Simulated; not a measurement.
## Run report: PdRh, single-point calculation

The run: single-point calculation of PdRh (2 atoms in the cell). Method and program: DFT LDA, scalar-relativistic, plane waves, PAW, no spin polarisation.

The structure derives from a Materials Project entry.

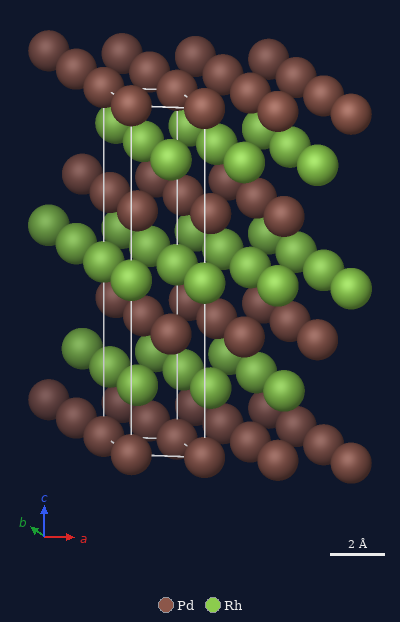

Fig. 1: The structure (spheres-only view of the cell 3 times as large as that of the calculation, set on its symmetry axes, repeated 3 × 3 × 1, seen slightly off an axis).

Input:
```yaml
crystal:
  lattice:
    - [-1.3792149729, 2.3888704077, 0.0]
    - [-2.7584299458, 0.0, 0.0]
    - [-1.3792149729, 0.7962901359, 4.4952460509]
  atoms:
    - { symbol: Pd, position: [0.0, 0.0, 0.0] }
    - { symbol: Rh, position: [0.5, 0.5, 0.5] }
basis:
  ecutwfc: 420
  fft_grid_basis: typed
kpoints:
  mp_grid: { grid: [15, 15, 14] }
hamiltonian:
  xc: lda
  pseudopotentials: { kind: paw }
scf:
  occupations: { method: gaussian, width: 0.05 }
output:
  forces: true
  stress: true
  eigenvalues: true
  bader: true
  write_density: true
  volumetric_format: npy
```

Launched with:
```bash
dft run input.yaml --threads 1 --pin off --max-ram 2560MiB --backend cpu --events-out ev --progress --plain --runs-dir out
```

Log:
```
Warning: crystal.symmetry: narrowed to the stabiliser of the k-point mesh — unitary ops 12 → 4; excluded 8 operations that carry a point of the 15×15×14 mesh (shift [0, 0, 0]) off the mesh (the run samples exactly the mesh kpoints.mp_grid names, as under crystal.symmetry.detect: false, and its converged state has the mesh's symmetry, not the crystal's; ε∞, the Born charges and the force constants of a linear response (`dielectric:` by the response, `phonons.method: dfpt`) are averaged over those of the crystal's operations that the state keeps within a tolerance, where `mesh_tensors`, `unaveraged_element` or `gamma_mean_max_change_ev_ang2` stands beside them; a row that `dielectric.field_direction` solves alone is averaged likewise, with nothing beside; a Γ-centred mesh of equal divisions is mapped onto itself by every operation and keeps the whole group, as does a half-shifted one under kpoints.further_shifts: images)
Engine: dft, aarch64-unknown-linux-gnu
Pseudopotentials: kind: paw
Pseudopotential: Pd, paw, valence charge 18, recommended cutoff 420 eV (normal), Pd.paw
Pseudopotential: Rh, paw, valence charge 17, recommended cutoff 420 eV (normal), Rh.paw
Functional definition: SPW92
  exchange = slater_x
  correlation = pw_c
Crystal: 2 atoms, lattice volume = 29.622 Å³
Basis set: ecut = 420 eV, 555 PW (Γ)
Bands: 22, of which v1, the nominal top of the filled ones, is band 18 counted from 1 (17 counted from 0)
Symmetry: 4 space group operations
k-points: 848 of 3150
Non-local potential: Pd, projectors of the file, l = 0: 2, l = 1: 2, l = 2: 2, l = 3: 1
Non-local potential: Rh, projectors of the file, l = 0: 3, l = 1: 2, l = 2: 2, l = 3: 1
PAW form: soft (Blöchl's): semilocal exchange-correlation on the pseudo side does not see the compensation charge
PAW frozen core: Pd, regenerated for the run's functional, and the local potential with it (the file was generated under x = pbe(κ = 0.804, μ = 0.2195149727645171), c = pbe(β = 0.06672455060314922))
PAW frozen core: Rh, regenerated for the run's functional, and the local potential with it (the file was generated under x = pbe(κ = 0.804, μ = 0.2195149727645171), c = pbe(β = 0.06672455060314922))
PAW one-centre angular grid: Pd, 590 points (default); XC on 64 Gauss nodes
PAW one-centre angular grid: Rh, 590 points (default); XC on 64 Gauss nodes
Initial density: superposition of atomic densities (neutral atoms: chi_scale 0, normalization atom), corrected by the library's trained network
Initial wavefunctions: pseudopotential atomic-orbital guess
Functional: x = slater, c = lda
SCF iter   1: F=—  HF=-13122.948561 eV  |F-HF|=—  |Δ(HF+E_count)|=         —  Δρ=1.82e-2  dr2=1.05e-1  ethr=1.77e-3  ⟨swp⟩=5.9  Hψ=84735  notcnv=0
preconditioner: auto → Kerker (q_TF=auto, 2.805 Å⁻¹)  [metal: Δε(μ)=0.001 eV  Ē_g=8.911 eV  σ=0.050 eV  W_gap=0.01  n_scr=16 (ndim 8)  ℏωp=29.7 eV  f_vac=0.000  D(μ)=4.11/eV (n_scr^D=60)]
SCF iter   2: F=—  HF=-13122.936689 eV  |F-HF|=—  |Δ(HF+E_count)|=   1.19e-2  Δρ=7.07e-3  dr2=1.66e-2  ethr=2.99e-4  ⟨swp⟩=2.0  Hψ=28499  notcnv=0  defer=154
SCF iter   3: F=—  HF=-13122.934102 eV  |F-HF|=—  |Δ(HF+E_count)|=   2.59e-3  Δρ=1.46e-3  dr2=6.88e-4  ethr=4.74e-5  ⟨swp⟩=1.0  Hψ=18527  notcnv=0  defer=266
SCF iter   4: F=—  HF=-13122.933982 eV  |F-HF|=—  |Δ(HF+E_count)|=   1.19e-4  Δρ=2.17e-4  dr2=3.05e-5  ethr=1.97e-6  ⟨swp⟩=1.0  Hψ=18424  notcnv=0  defer=266
SCF iter   5: F=—  HF=-13122.933979 eV  |F-HF|=—  |Δ(HF+E_count)|=   2.95e-6  Δρ=7.39e-5  dr2=5.48e-6  ethr=8.70e-8  ⟨swp⟩=1.1  Hψ=18777  notcnv=0  defer=266
SCF iter   6: F=—  HF=-13122.933978 eV  |F-HF|=—  |Δ(HF+E_count)|=   7.64e-7  Δρ=2.86e-5  dr2=1.22e-7  ethr=1.57e-8  ⟨swp⟩=1.0  Hψ=18347  notcnv=0  defer=266
SCF iter   7: F=-13122.933978 eV  HF=-13122.933978 eV  |F-HF|=1.32e-8  |Δ(HF+E_count)|=   1.75e-8  Δρ=1.04e-5  dr2=1.90e-8  ethr=2.86e-10  ⟨swp⟩=5.4  Hψ=64474  notcnv=0
SCF 1 converged in 7 iterations: F = -13122.933978 eV  dr2 = 1.90e-8
  greatest PAW one-centre occupation: 1.000 electrons in one spin orbital (limit 2), on the Rh atom at site 1 (counted from 0), in its partial waves of l = 0
SCF converged after 7 iterations
Free energy (F): -13122.933978 eV
Harris-Foulkes:  -13122.933978 eV  (|F-HF|=1.32e-8)
Internal energy: -13122.928792 eV  (E = F + TS)
E sigma→0 (E₀):  -13122.931385 eV
Entropy (-TS):   -0.005186 eV (-2.593 meV/atom)
Fermi energy:    19.710550 eV
--- Per-component energies (eV) ---
  E_band       = -264.781728
  E_kinetic    = 1083.758845
  E_local      = -3421.174612  (includes V_loc(G=0)·N_el)
  E_nonlocal   = 583.386792
  E_hartree    = 1291.349739
  E_xc         = -387.102325
  E_vxc        = -487.920911  (∫ρ·V_xc dr)
  E_paw        = -7086.328716  (= ΣΔE_a)
  E_vpaw       = -605.525002  (= ΣTr[D̂ρ^β])
  E_aug_tail   = 0.001027  (compensation charges beyond the density's cutoff)
  E_ewald      = -5188.122759
  E_core_change = 1.303216  (= ΣΔE_core)
  E_smearing   = -0.005186  (= −TS)
  E_closure    = 0.000000  (closes the sum)
  Σ components = -13122.933978   (vs F -13122.933978, Δ=0.00e0)
--- Forces (eV/Å), atoms counted from 1 ---
  atom   1  Pd     0.00000000     0.00000000    -0.00000000
  atom   2  Rh    -0.00000000     0.00000000     0.00000000
  max |Σ_I F_I| component: 2.52e-29 eV/Å
--- Stress (GPa, compression-positive) ---
      -17.270524       0.017068      -0.001151
        0.017068     -17.250816       0.000664
       -0.001150       0.000664     -18.185915
  P = ⅓ Tr σ = -17.5691 GPa (-175.691 kbar)
--- Band table (eV; the first three rows and the last of 848) ---
  k-point 0: bands = ["-64.5536", "-58.5456", "-30.4306", "-30.1185", "-30.1178", "-26.4364", "-26.2627", "-26.2626", "12.2977", "14.2111", "16.6719", "16.6723", "16.8652", "16.9434", "16.9435", "18.5783", "18.5786", "20.0076", "20.0079", "20.5376", "27.1957", "35.4777"]
  k-point 1: bands = ["-64.5536", "-58.5456", "-30.4300", "-30.1185", "-30.1178", "-26.4373", "-26.2627", "-26.2626", "12.3455", "14.2207", "16.6834", "16.6838", "16.8457", "16.9622", "16.9623", "18.5653", "18.5655", "19.9740", "19.9743", "20.3258", "27.4680", "35.5249"]
  k-point 2: bands = ["-64.5536", "-58.5457", "-30.4283", "-30.1185", "-30.1178", "-26.4398", "-26.2628", "-26.2627", "12.4867", "14.2470", "16.7159", "16.7163", "16.7906", "17.0175", "17.0175", "18.5283", "18.5285", "19.7830", "19.8778", "19.8780", "28.1935", "35.6646"]
  k-point 847: bands = ["-64.5176", "-58.4911", "-30.4219", "-30.3776", "-30.2022", "-26.6893", "-26.3940", "-26.3802", "14.9609", "15.1758", "15.5986", "15.9499", "16.9181", "17.2089", "18.0434", "18.6124", "19.5118", "20.3139", "23.4354", "23.8720", "28.7404", "29.2734"]
--- Bader charges: 2 sites ---
  site symbol  charge [e]  shift [e]
     0     Pd     -0.0291     0.0000
     1     Rh      0.0291     0.0000
  estimated error of the sums over rays = 5.2e-4 e
```

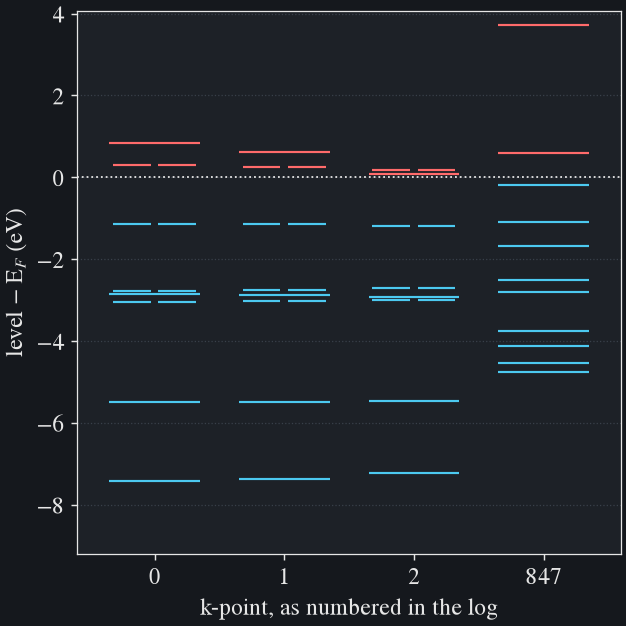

Fig. 2: Kohn–Sham levels near the Fermi level (dotted) at the few k-points that the log prints; levels within 0.02 eV of each other stand side by side. The system is metallic on the full mesh.

Key numbers:

| quantity | value |
| --- | --- |
| outcome | converged |
| space group (tolerance 0.01 Å) | R-3m (166) |
| electrons treated | 35 |
| free energy | −13122.9340 eV |
| Fermi energy | 19.711 eV |
| gap on the k-point mesh | none (metallic) |
| pressure | −17.57 GPa |
| largest force (length of the vector) | under 0.001 eV/Å |
| hardware | 1 thread of Arm Neoverse V1, 112 GiB of memory available, shared host |
| wall time | 31 s |
| peak memory | 0.63 GiB |

Remarks:

Warnings of the run: the k-point mesh lowers the symmetry that the run can use. The cell is under a tension of 17.6 GPa at this level, so it is not at its equilibrium volume.
